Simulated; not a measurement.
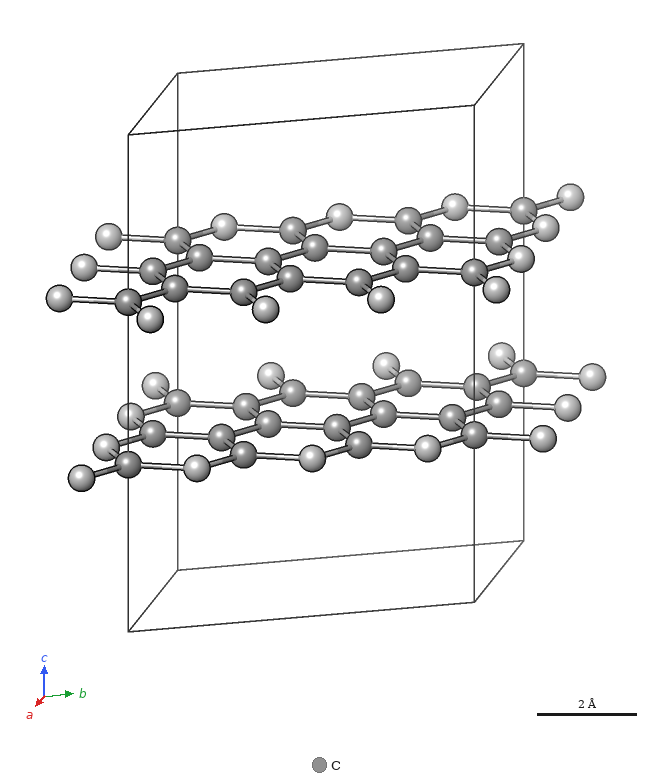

The structure (ball-and-stick view of the 2 × 3 repeat of the cell, with the vacuum cut short, seen slightly off an axis; neighbours outside the cell are drawn fainter).

## Single-point calculation, with input and output: C

C (slab, 4 atoms in the cell), computed with DFT PBE+D3(BJ), scalar-relativistic, plane waves, PAW, no spin polarisation.

The structure derives from a Materials Project entry. It belongs to a series of runs on one base structure; here: clean surface.

## Log
```
Engine: dft, x86_64-unknown-linux-gnu
Pseudopotentials: kind: paw
Pseudopotential: C, paw, valence charge 4, recommended cutoff 420 eV (normal), C.paw
Functional definition: PBE
  parameter kappa = 0.804
  parameter beta = 0.06672455060314922
  exchange = pbe_x(kappa = kappa, mu = beta*pi^2/3)
  correlation = pbe_c(beta = beta)
Crystal: 4 atoms, lattice volume = 122.269 Å³
Basis set: ecut = 600 eV, 4029 PW (Γ), exchange–correlation on 40×40×384 points (8 copies of the dense FFT grid, shifted against one another)
Bands: 12, of which v1, the nominal top of the filled ones, is band 8 counted from 1 (7 counted from 0)
Symmetry: 6 space group operations
k-points: 217 of 2304 (time reversal used)
Non-local potential: C, projectors of the file, l = 0: 2, l = 1: 2, l = 2: 1
PAW form: soft (Blöchl's): semilocal exchange-correlation on the pseudo side does not see the compensation charge
PAW one-centre angular grid: C, 110 points (default); XC on 64 Gauss nodes
Initial density: read from a saved state, or passed on in memory by an earlier SCF of this step, an earlier step, the calling program or the single point that the run made first
Initial wavefunctions: pseudopotential atomic-orbital guess
Functional: x = pbe(κ = 0.804, μ = 0.2195149727645171), c = pbe(β = 0.06672455060314922)
iter 1 solved again at ethr=4.55e-7 eV; its pass at ethr=3.10e-3 eV (dr2=7.28e-5 eV) is discarded
SCF iter   1: F=—  HF=-1004.231423 eV  |F-HF|=—  |Δ(HF+E_count)|=         —  Δρ=3.34e-5  dr2=2.61e-6  ethr=4.55e-7  p=0.000 e·Å  D=2.70e-8 V/Å  ΔV_dip=-0.00 eV  dr2_dipole=6.59e-15  V_vac-E_F(+/−)=4.24/4.24 eV  ⟨swp⟩=3.3  Hψ=26971  notcnv=0
efield: sawtooth ramp at fractional position 0.9800 (handed on by an earlier solve), width 0.0400; the density the first Hamiltonian is built on has a dipole p = 0.000 e·Å; the dipole correction subtracts the counter field D = 2.70e-8 V/Å, which shifts the + side's vacuum level by -0.00 eV against the − side's; the planar-averaged density in the ramp window peaks in size at 1.8e-8 e/Å³
preconditioner: auto → none  [metal: Δε(μ)=0.000 eV  Ē_g=14.919 eV  σ=0.050 eV  W_gap=0.00  n_scr=14 (ndim 8)  ℏωp=13.4 eV  f_vac=0.691  D(μ)=0.04/eV (n_scr^D=0)]
SCF iter   2: F=—  HF=-1004.231408 eV  |F-HF|=—  |Δ(HF+E_count)|=   1.45e-5  Δρ=1.93e-5  dr2=5.99e-7  ethr=1.63e-8  p=-0.000 e·Å  D=-4.29e-8 V/Å  ΔV_dip=0.00 eV  dr2_dipole=2.93e-14  V_vac-E_F(+/−)=4.24/4.24 eV  ⟨swp⟩=2.6  Hψ=4325  notcnv=0
SCF iter   3: F=—  HF=-1004.231408 eV  |F-HF|=—  |Δ(HF+E_count)|=   5.42e-9  Δρ=8.39e-6  dr2=1.15e-7  ethr=3.74e-9  p=0.000 e·Å  D=7.66e-8 V/Å  ΔV_dip=-0.00 eV  dr2_dipole=9.58e-15  V_vac-E_F(+/−)=4.24/4.24 eV  ⟨swp⟩=2.2  Hψ=3736  notcnv=0
SCF iter   4: F=-1004.231409 eV  HF=-1004.231409 eV  |F-HF|=8.19e-9  |Δ(HF+E_count)|=   5.87e-8  Δρ=4.52e-6  dr2=2.67e-8  ethr=6.25e-10  p=-0.000 e·Å  D=-3.55e-8 V/Å  ΔV_dip=0.00 eV  dr2_dipole=9.70e-15  V_vac-E_F(+/−)=4.24/4.24 eV  ⟨swp⟩=18.4  Hψ=24210  notcnv=0
SCF 1 converged in 4 iterations: F = -1004.231409 eV  dr2 = 2.67e-8
  greatest PAW one-centre occupation: 0.675 electrons in one spin orbital (limit 2), on the C atom at site 2 (counted from 0), in its partial waves of l = 0
```

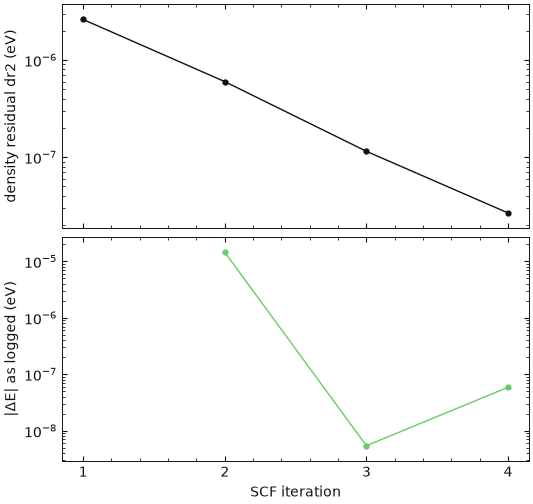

Convergence of the self-consistent field: density residual dr2 and size of the energy change against the SCF iteration. The residual falls at every step.

```
NSCF: frozen V_eff on 18 k-points
efield: sawtooth ramp at fractional position 0.9800 (kept from the solve that this one continues, or follows in the run), width 0.0400; the density the first Hamiltonian is built on has a dipole p = -0.000 e·Å; the dipole correction subtracts the counter field D = -3.55e-8 V/Å, which shifts the + side's vacuum level by +0.00 eV against the − side's; the planar-averaged density in the ramp window peaks in size at 1.7e-8 e/Å³
SCF converged after 4 iterations
Free energy (F): -1004.231409 eV
Harris-Foulkes:  -1004.231409 eV  (|F-HF|=8.19e-9)
Internal energy: -1004.231360 eV  (E = F + TS)
E sigma→0 (E₀):  -1004.231384 eV
Entropy (-TS):   -0.000049 eV (-0.012 meV/atom)
Fermi energy:    -0.995910 eV
Dipole field:    D = 0.000000 V/Å  (p = 0.000000 e·Å, saw-weighted, corrected)
Work function:   Φ+ = 4.2427 eV   Φ− = 4.2427 eV
Levels:          The Fermi level and band energies are counted from a zero that moves with the ramp; work functions are not
--- Per-component energies (eV) ---
  E_band       = -162.811664
  E_kinetic    = 364.747692
  E_local      = -10091.911720  (includes V_loc(G=0)·N_el)
  E_nonlocal   = 109.674794
  E_hartree    = 4860.083556
  E_xc         = -192.279879
  E_vxc        = -238.071060  (∫ρ·V_xc dr)
  E_paw        = -397.546872  (= ΣΔE_a)
  E_vpaw       = -27.418557  (= ΣTr[D̂ρ^β])
  E_aug_tail   = 0.000005  (compensation charges beyond the density's cutoff)
  E_efield     = 0.000000  (sawtooth field / dipole correction)
  E_vefield    = 0.000000  (∫n·V_field dr)
  E_ewald      = 4343.476072
  E_disp       = -0.475008  (pairwise vdW)
  E_smearing   = -0.000049  (= −TS)
  E_closure    = 0.000000  (closes the sum)
  Σ components = -1004.231409   (vs F -1004.231409, Δ=0.00e0)
--- Forces (eV/Å), atoms counted from 1 ---
  atom   1  C     -0.00000000     0.00000000     0.00218397
  atom   2  C      0.00000000    -0.00000000    -0.00389980
  atom   3  C      0.00000000     0.00000000    -0.00218435
  atom   4  C     -0.00000000     0.00000000     0.00389940
  max |Σ_I F_I| component: 7.71e-7 eV/Å
--- Band table (eV; the first three rows and the last of 217) ---
  k-point 0: bands = ["-20.6662", "-20.5317", "-9.1275", "-8.2234", "-4.0257", "-4.0257", "-4.0179", "-4.0179", "2.3938", "2.7644", "3.4288", "4.1581"]
  k-point 1: bands = ["-20.6558", "-20.5214", "-9.1150", "-8.2112", "-4.0689", "-4.0606", "-4.0488", "-4.0406", "2.4077", "2.7785", "3.4432", "4.1723"]
  k-point 2: bands = ["-20.6247", "-20.4906", "-9.0773", "-8.1746", "-4.1966", "-4.1869", "-4.1168", "-4.1076", "2.4494", "2.8207", "3.4862", "4.2151"]
  k-point 216: bands = ["-13.6627", "-13.6187", "-13.6187", "-13.5789", "-11.6351", "-11.6351", "-1.2968", "-0.9959", "-0.9959", "-0.6785", "9.6016", "9.6016"]
--- Band densities, each state counted as filled ---
  window                                       electrons  max residual (eV)  cut levels
  e_range: [-2, -1]                             0.401042             3.5e-9           0
  e_range: [-1, -0.5]                           0.088542             2.8e-9           0
  e_range: [-0.5, -0.25]                        0.012153             2.4e-9           0
  e_range: [-0.25, 0]                           0.013889             2.4e-9           0
  e_range: [0, 0.25]                            0.010417             2.2e-6           0
  e_range: [0.25, 0.5]                          0.012153             2.6e-6           0
  e_range: [0.5, 1]                             0.098958             2.7e-6           0
  e_range: [1, 1.5]                             0.244792             2.6e-6           0
```

## File band_densities.tsv
```
# window	n_electrons	max_residual_ev	n_cut_levels
# fermi_ev = -0.995910
# range_zeros_ev = -0.995910
# range_zeros_ev: from where a range's energies are measured, in spin up and in spin down where the run solves two channels
e_range_-2_-1	0.401042	3.529e-9	0
e_range_-1_-0.5	0.088542	2.829e-9	0
e_range_-0.5_-0.25	0.012153	2.426e-9	0
e_range_-0.25_0	0.013889	2.363e-9	0
e_range_0_0.25	0.010417	2.207e-6	0
e_range_0.25_0.5	0.012153	2.572e-6	0
e_range_0.5_1	0.098958	2.712e-6	0
e_range_1_1.5	0.244792	2.560e-6	0
```

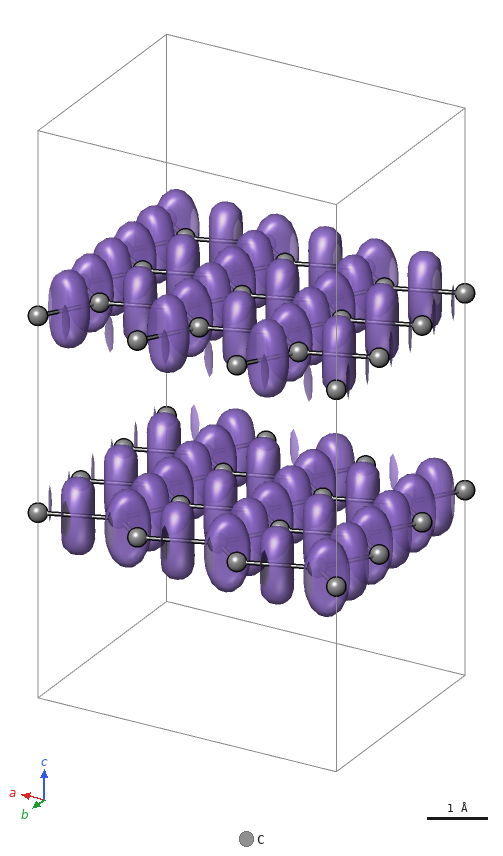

Isosurface of the ELF at 0.8 (purple), seen at an oblique angle. Core shells and regions of very low density are left out. Sticks mark near contacts. Counts are for one cell; the picture repeats the cell along the surface.  Values along the shortest contacts: C–C (1.42 Å): the ELF peaks at about 0.95 between the atoms (localised, shared-pair bonding). In a PAW calculation such maps are meaningful between the atoms, not at the nuclei.

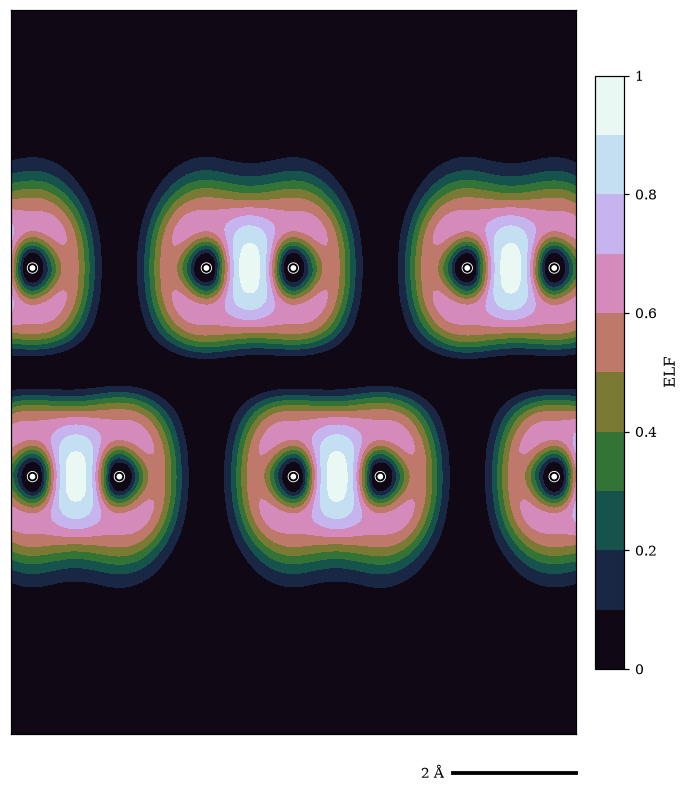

ELF on the (110) plane of the calculation cell, a cut from vacuum to vacuum. Circles mark the nuclei in the plane (C). The section cuts through C sites. C–C (1.42 Å): the ELF peaks at about 0.95 between the atoms (a covalent bond).

The run was set up as follows.

## The input
```yaml
crystal:
  lattice:
    - [2.45622751, 0.0, 0.0]
    - [-1.22811375, 2.12715542, 0.0]
    - [0.0, 0.0, 23.4017030874]
  atoms:
    - { symbol: C, position: [0.0, 0.0, 0.4273262129] }
    - { symbol: C, position: [0.3333333327, 0.6666666668, 0.4273193264] }
    - { symbol: C, position: [0.0, 0.0, 0.5726737871] }
    - { symbol: C, position: [0.6666666659, 0.3333333327, 0.5726806736] }
basis:
  ecutwfc: 600.0
  fft_grid_basis: typed
kpoints:
  mp_grid: { grid: [48, 48, 1] }
hamiltonian:
  xc: pbe
  dispersion: d3bj
scf:
  occupations: { method: gaussian, width: 0.05 }
output:
  forces: true
  eigenvalues: true
  band_densities:
    - { e_range: [-2.0, -1.0] }
    - { e_range: [-1.0, -0.5] }
    - { e_range: [-0.5, -0.25] }
    - { e_range: [-0.25, 0.0] }
    - { e_range: [0.0, 0.25] }
    - { e_range: [0.25, 0.5] }
    - { e_range: [0.5, 1.0] }
    - { e_range: [1.0, 1.5] }
  band_residual_tolerance: 1.0e-05
  write_potential: true
  elf: true
  write_density: true
  volumetric_format: npy
efield:
  axis: 3
  dipole_correction: true
  ramp_width: 0.04
checkpoint:
  read: start.run
  write: ck
  compress: false
  write_wavefunctions: false
  write_every: 100000
```

Command:
```bash
dft run input.yaml --threads 1 --pin off --max-ram 2211MiB --backend cpu --events-out ev --progress --plain --runs-dir out
```

## Results in brief

- outcome: converged
- electrons treated: 16
- free energy: −1004.2314 eV
- work function, top face: 4.24 eV
- work function, bottom face: 4.24 eV
- Fermi energy: −0.996 eV
- gap on the k-point mesh: none (metallic)
- work function (upper face): 4.24 eV
- largest force (length of the vector): 0.004 eV/Å
- hardware: 1 thread of Intel Xeon @ 2.50GHz (Skylake/Cascade Lake), 32 GiB of memory available, shared host
- wall time: 65 s
- peak memory: 0.84 GiB
